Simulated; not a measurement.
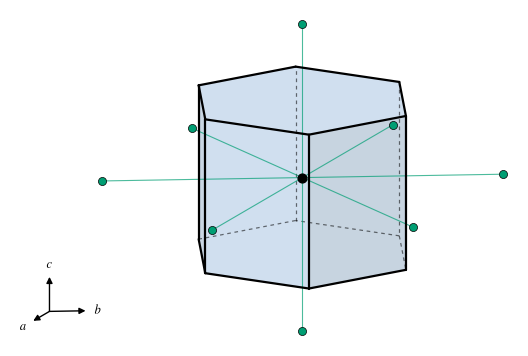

For NbCo3, the input geometry of an electronic-structure calculation (not necessarily at equilibrium): the Wigner–Seitz cell of the crystal's lattice, with lines to the lattice points that define its faces. Symmetry computed with spglib at a tolerance of 0.002 Å; standard conventional cell.

a = 5.142 Å, b = 5.142 Å, c = 4.118 Å, α = 90.00°, β = 90.00°, γ = 120.00°; lattice centring P.

### Describe the polyhedron.

A hexagonal prism: 8 faces (6 with 4 edges, 2 with 6 edges), 18 edges, 12 vertices. Its volume is that of the primitive cell, 94.3 Å³.

### Which lattice vectors do the faces bisect?

| example | length (Å) | faces | edges of each | area (Å²) |
| --- | --- | --- | --- | --- |
| c | 4.12 | 2 | 6 | 22.9 |
| a + b | 5.14 | 6 | 4 | 12.2 |

The PBE single point behind this (8 atoms in its input) was stopped at its time limit after 5.9 min of wall time on one thread of Arm Neoverse V2, with a peak memory of 1.4 GiB. The host was shared with other jobs. The program was a development build.
